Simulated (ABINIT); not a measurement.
Positron calculation, with input and output: Cu₃Pt (part 1 of 2)

- system: Cu₃Pt (4 atoms in the cell)
- method: Kohn-Sham DFT of a periodic cell, LDA, JTH PAW LDA v2.0, no spin polarisation (ABINIT 10.8.3)

The structure derives from an entry of the Crystallography Open Database.

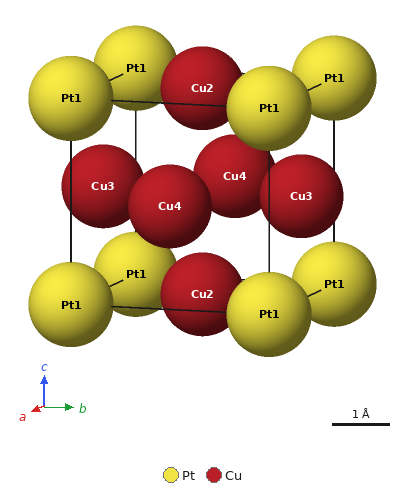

The structure as given in the input (spheres-only view of the cell of the calculation, seen slightly off an axis; atoms are numbered from 1 in the order of the input). An atom can appear more than once, as a periodic image.

### Results in brief

```json
{"quantity": "outcome", "value": "converged"}
{"quantity": "space group (tolerance 0.01 Å)", "value": "Pm-3m (221)"}
{"quantity": "electrons treated", "value": "67"}
{"quantity": "free energy", "value": "−16912.3145 eV"}
{"quantity": "positron lifetime (one of the program's estimates)", "value": "115.6 ps"}
{"quantity": "Fermi energy", "value": "7.240 eV"}
{"quantity": "gap on the k-point mesh", "value": "none (metallic)"}
{"quantity": "pressure", "value": "−13.19 GPa"}
{"quantity": "largest force (length of the vector)", "value": "under 0.001 eV/Å"}
{"quantity": "hardware", "value": "1 thread of Intel Xeon (Granite Rapids), 32 GiB of memory available, shared host"}
{"quantity": "wall time", "value": "48 s"}
{"quantity": "peak memory", "value": "0.11 GiB"}
```

### Notes

Points of doubt noted for this run: cutoff too low for stress; PAW basis incomplete for positron. Spin–orbit coupling is left out, which matters for Pt. The cell is under a tension of 13.2 GPa at this level, so it is not at its equilibrium volume.

### Input file
```
# Datasets
ndtset 2

# Pseudopotentials
pp_dirpath "./"
pseudos "Pt.LDA_PW-JTH.xml, Cu.LDA_PW-JTH.xml"

# Structure
acell 3*1.0
rprim
     7.0108839224     0.0000000000     0.0000000000
     0.0000000000     7.0108839224     0.0000000000
     0.0000000000     0.0000000000     7.0108839224
ntypat 2
znucl 78 29
natom 4
typat 1 2 2 2
xred
            0.0            0.0            0.0
            1/2            1/2            0.0
            1/2            0.0            1/2
            0.0            1/2            1/2

# Plane-wave basis
ecut 598.650497 eV
pawecutdg 44.0

# Exchange and correlation
ixc 7

# SCF cycle
nstep 80

# Output
iomode 3
prteig 0
prtebands 0
prtwf 0

# Dataset 1: electrons
kptopt1 1
ngkpt1 5 5 5
nshiftk1 1
shiftk1 0.0 0.0 0.0
nband1 41
occopt1 6
tsmear1 0.1 eV
tolvrs1 1.0e-10
prtden1 1

# Dataset 2: positron in the electrons' density
positron2 1
ixcpositron2 31
getden2 1
kptopt2 0
nkpt2 1
kpt2 0.0 0.0 0.0
nband2 1
occopt2 2
occ2 1.0
posocc2 1.0
toldfe2 1.0e-7
nline2 10
nnsclo2 2
optforces2 0
optstress2 0
prtden2 0
```

Launch command:
```bash
abinit run.abi > log 2>&1
```

### Output
```
.Version 10.8.3 of ABINIT
 DATASET    1 : space group Pm -3 m (#221); Bravais cP (primitive cubic)
================================================================================
 Values of the parameters that define the memory need for DATASET  1.
     intxc =       0    ionmov =       0      iscf =      17    lmnmax =      18
     lnmax =       6     mgfft =      30  mpssoang =       3    mqgrid =    3001
     natom =       4  nloc_mem =       2    nspden =       1   nspinor =       1
    nsppol =       1      nsym =      48    n1xccc =       1    ntypat =       2
    occopt =       6   xclevel =       1
       mpw =        1711          nfft =       27000          nkpt =          10
 PAW method is used; the additional fine FFT grid is defined by:
   mgfftf=        45    nfftf =     91125
================================================================================
================================================================================

 DATASET    2 : space group Pm -3 m (#221); Bravais cP (primitive cubic)
================================================================================
 Values of the parameters that define the memory need for DATASET  2.
     intxc =       0    ionmov =       0      iscf =      17    lmnmax =      18
     lnmax =       6     mgfft =      30  mpssoang =       3    mqgrid =    3001
     natom =       4  nloc_mem =       2    nspden =       1   nspinor =       1
    nsppol =       1      nsym =      48    n1xccc =       1    ntypat =       2
    occopt =       2   xclevel =       1
       mpw =         872          nfft =       27000          nkpt =           1
 PAW method is used; the additional fine FFT grid is defined by:
   mgfftf=        45    nfftf =     91125
================================================================================
================================================================================

--------------------------------------------------------------------------------
------------- Echo of variables that govern the present computation ------------
--------------------------------------------------------------------------------
 -outvars: echo values of preprocessed input variables --------
            acell      1.0000000000E+00  1.0000000000E+00  1.0000000000E+00 Bohr
              amu      1.95080000E+02  6.35460000E+01
             ecut      2.20000000E+01 Hartree
           getden1          0
           getden2          1
              ixc           7
      ixcpositron1          1
      ixcpositron2         31
           jdtset        1    2
           kptopt1          1
           kptopt2          0
         kptrlatt        5    0    0      0    5    0      0    0    5
          kptrlen1     3.50544196E+01
          kptrlen2     3.00000000E+01
            natom           4
            nband1         41
            nband2          1
           ndtset           2
            ngfft          30      30      30
          ngfftdg          45      45      45
             nkpt1         10
             nkpt2          1
            nline1          4
            nline2         10
           nnsclo1          0
           nnsclo2          2
            nstep          80
             nsym          48
           ntypat           2
           occopt1          6
           occopt2          2
        optforces1          2
        optforces2          0
        optstress1          1
        optstress2          0
        pawecutdg      4.40000000E+01 Hartree
         positron1          0
         positron2          1
           prtden1          1
           prtden2          0
        prtebands           0
           prteig           0
            prtwf           0
            rprim      7.0108839224E+00  0.0000000000E+00  0.0000000000E+00
                       0.0000000000E+00  7.0108839224E+00  0.0000000000E+00
                       0.0000000000E+00  0.0000000000E+00  7.0108839224E+00
           shiftk1     0.00000000E+00  0.00000000E+00  0.00000000E+00
           shiftk2     5.00000000E-01  5.00000000E-01  5.00000000E-01
          spgroup         221
           toldfe1     0.00000000E+00 Hartree
           toldfe2     1.00000000E-07 Hartree
           tolvrs1     1.00000000E-10
           tolvrs2     0.00000000E+00
           tsmear1     3.67493222E-03 Hartree
           tsmear2     1.00000000E-02 Hartree
            typat      1  2  2  2
           useylm           1
           xangst      0.0000000000E+00  0.0000000000E+00  0.0000000000E+00
                       1.8549999988E+00  1.8549999988E+00  0.0000000000E+00
                       1.8549999988E+00  0.0000000000E+00  1.8549999988E+00
                       0.0000000000E+00  1.8549999988E+00  1.8549999988E+00
            xcart      0.0000000000E+00  0.0000000000E+00  0.0000000000E+00
                       3.5054419612E+00  3.5054419612E+00  0.0000000000E+00
                       3.5054419612E+00  0.0000000000E+00  3.5054419612E+00
                       0.0000000000E+00  3.5054419612E+00  3.5054419612E+00
             xred      0.0000000000E+00  0.0000000000E+00  0.0000000000E+00
                       5.0000000000E-01  5.0000000000E-01  0.0000000000E+00
                       5.0000000000E-01  0.0000000000E+00  5.0000000000E-01
                       0.0000000000E+00  5.0000000000E-01  5.0000000000E-01
            znucl       78.00000   29.00000

================================================================================

 chkinp: Checking input parameters for consistency, jdtset=   1.

 chkinp: Checking input parameters for consistency, jdtset=   2.

================================================================================
== DATASET  1 ==================================================================

--- !DatasetInfo
iteration_state: {dtset: 1, }
dimensions: {natom: 4, nkpt: 10, mband: 41, nsppol: 1, nspinor: 1, nspden: 1, mpw: 1711, }
cutoff_energies: {ecut:  22.0, pawecutdg:  44.0, }
electrons: {nelect:   6.70000000E+01, charge:   0.00000000E+00, occopt:   6.00000000E+00, tsmear:   3.67493222E-03, }
meta: {optdriver: 0, ionmov: 0, optcell: 0, iscf: 17, paral_kgb: 0, }
...

 Exchange-correlation functional for the present dataset will be:
  LDA: Perdew-Wang 92 LSD fit to Ceperley-Alder data - ixc=7
  J.P.Perdew and Y.Wang, PRB 45, 13244 (1992)

 Real(R)+Recip(G) space primitive vectors, cartesian coordinates (Bohr,Bohr^-1):
 R(1)=  7.0108839  0.0000000  0.0000000  G(1)=  0.1426354  0.0000000  0.0000000
 R(2)=  0.0000000  7.0108839  0.0000000  G(2)=  0.0000000  0.1426354  0.0000000
 R(3)=  0.0000000  0.0000000  7.0108839  G(3)=  0.0000000  0.0000000  0.1426354
 Unit cell volume ucvol=  3.4460243E+02 bohr^3
 Angles (23,13,12)=  9.00000000E+01  9.00000000E+01  9.00000000E+01 degrees

 Coarse grid specifications (used for wave-functions):

 getcut: wavevector=  0.0000  0.0000  0.0000  ngfft=  30  30  30
         ecut(hartree)=     22.000   => boxcut(ratio)=   2.02662

 Fine grid specifications (used for densities):

 getcut: wavevector=  0.0000  0.0000  0.0000  ngfft=  45  45  45
         ecut(hartree)=     44.000   => boxcut(ratio)=   2.10179

--- Pseudopotential description ------------------------------------------------
- pspini: atom type   1  psp file is ./Pt.LDA_PW-JTH.xml
 Pseudopotential format is: paw10
 basis_size (lnmax)=  6 (lmn_size= 18), orbitals=   0   0   1   1   2   2
 Spheres core radius: rc_sph= 2.51621648
 Shapefunction is SIN type: shapef(r)=[sin(pi*r/rshp)/(pi*r/rshp)]**2
 Radius for shape functions =  2.25451594
 Compensation charge density is not taken into account in XC energy/potential

- pspini: atom type   2  psp file is ./Cu.LDA_PW-JTH.xml
 Pseudopotential format is: paw10
 basis_size (lnmax)=  6 (lmn_size= 18), orbitals=   0   0   1   1   2   2
 Spheres core radius: rc_sph= 2.00090475
 Shapefunction is SIN type: shapef(r)=[sin(pi*r/rshp)/(pi*r/rshp)]**2
 Radius for shape functions =  1.80603571
 Compensation charge density is not taken into account in XC energy/potential

   9.35910803E+03                                ecore*ucvol(ha*bohr**3)
--------------------------------------------------------------------------------

================================================================================

--- !BeginCycle
iteration_state: {dtset: 1, }
solver: {iscf: 17, nstep: 80, nline: 4, wfoptalg: 10, }
tolerances: {tolvrs: 1.00E-10, }
...

     iter   Etot(hartree)      deltaE(h)  residm     nres2
 ETOT  1  -614.98911253163    -6.150E+02 2.621E+01 4.512E+01
 ETOT  2  -621.53333134433    -6.544E+00 1.044E-01 1.049E+01
 ETOT  3  -621.51546504738     1.787E-02 2.250E-02 1.016E+00
 ETOT  4  -621.51782388515    -2.359E-03 7.646E-03 7.062E-01
 ETOT  5  -621.51899112472    -1.167E-03 1.718E-03 7.643E-01
 ETOT  6  -621.51632270695     2.668E-03 1.121E-03 1.810E-01
 ETOT  7  -621.51607119027     2.515E-04 4.200E-04 4.989E-03
 ETOT  8  -621.51609326697    -2.208E-05 2.667E-04 1.346E-03
 ETOT  9  -621.51609512199    -1.855E-06 3.811E-04 1.089E-03
 ETOT 10  -621.51609261094     2.511E-06 1.405E-04 4.103E-05
 ETOT 11  -621.51609364661    -1.036E-06 2.314E-04 2.830E-05
 ETOT 12  -621.51609363521     1.140E-08 8.960E-05 9.795E-06
 ETOT 13  -621.51609361443     2.078E-08 1.486E-04 1.605E-06
 ETOT 14  -621.51609362296    -8.533E-09 5.882E-05 2.937E-07
 ETOT 15  -621.51609362300    -3.672E-11 9.573E-05 8.523E-08
 ETOT 16  -621.51609362293     7.401E-11 3.825E-05 4.815E-08
 ETOT 17  -621.51609362282     1.024E-10 6.140E-05 5.869E-09
 ETOT 18  -621.51609362283    -5.684E-12 2.470E-05 2.580E-09
 ETOT 19  -621.51609362283    -9.095E-13 3.929E-05 1.849E-09
 ETOT 20  -621.51609362283     1.478E-12 1.589E-05 3.652E-10
 ETOT 21  -621.51609362283    -1.137E-13 2.511E-05 9.479E-11

 At SCF step   21       nres2   =  9.48E-11 < tolvrs=  1.00E-10 =>converged.

 Cartesian components of stress tensor (hartree/bohr^3)
  sigma(1 1)=  4.48293874E-04  sigma(3 2)=  0.00000000E+00
  sigma(2 2)=  4.48293874E-04  sigma(3 1)=  0.00000000E+00
  sigma(3 3)=  4.48293874E-04  sigma(2 1)=  0.00000000E+00

--- !ResultsGS
iteration_state: {dtset: 1, }
comment   : Summary of ground state results
lattice_vectors:
- [  7.0108839,   0.0000000,   0.0000000, ]
- [  0.0000000,   7.0108839,   0.0000000, ]
- [  0.0000000,   0.0000000,   7.0108839, ]
lattice_lengths: [   7.01088,    7.01088,    7.01088, ]
lattice_angles: [ 90.000,  90.000,  90.000, ] # degrees, (23, 13, 12)
lattice_volume:   3.4460243E+02
convergence: {deltae: -1.137E-13, res2:  9.479E-11, residm:  2.511E-05, diffor: null, }
etotal    :  -6.21516094E+02
entropy   :   0.00000000E+00
fermie    :   2.66059682E-01
cartesian_stress_tensor: # hartree/bohr^3
- [  4.48293874E-04,   0.00000000E+00,   0.00000000E+00, ]
- [  0.00000000E+00,   4.48293874E-04,   0.00000000E+00, ]
- [  0.00000000E+00,   0.00000000E+00,   4.48293874E-04, ]
pressure_GPa:  -1.3189E+01
xred      :
- [  0.0000E+00,   0.0000E+00,   0.0000E+00, Pt]
- [  5.0000E-01,   5.0000E-01,   0.0000E+00, Cu]
- [  5.0000E-01,   0.0000E+00,   5.0000E-01, Cu]
- [  0.0000E+00,   5.0000E-01,   5.0000E-01, Cu]
cartesian_forces: # hartree/bohr
- [ -0.00000000E+00,  -0.00000000E+00,  -0.00000000E+00, ]
- [ -0.00000000E+00,  -0.00000000E+00,  -0.00000000E+00, ]
- [ -0.00000000E+00,  -0.00000000E+00,  -0.00000000E+00, ]
- [ -0.00000000E+00,  -0.00000000E+00,  -0.00000000E+00, ]
force_length_stats: {min:   0.00000000E+00, max:   0.00000000E+00, mean:   0.00000000E+00, }
...

 Integrated electronic density in atomic spheres:
 ------------------------------------------------
 Atom  Sphere_radius  Integrated_density
    1        2.51622          8.65393703
    2        2.00090         17.36213957
    3        2.00090         17.36213957
    4        2.00090         17.36213957

================================================================================

 ----iterations are completed or convergence reached----
```
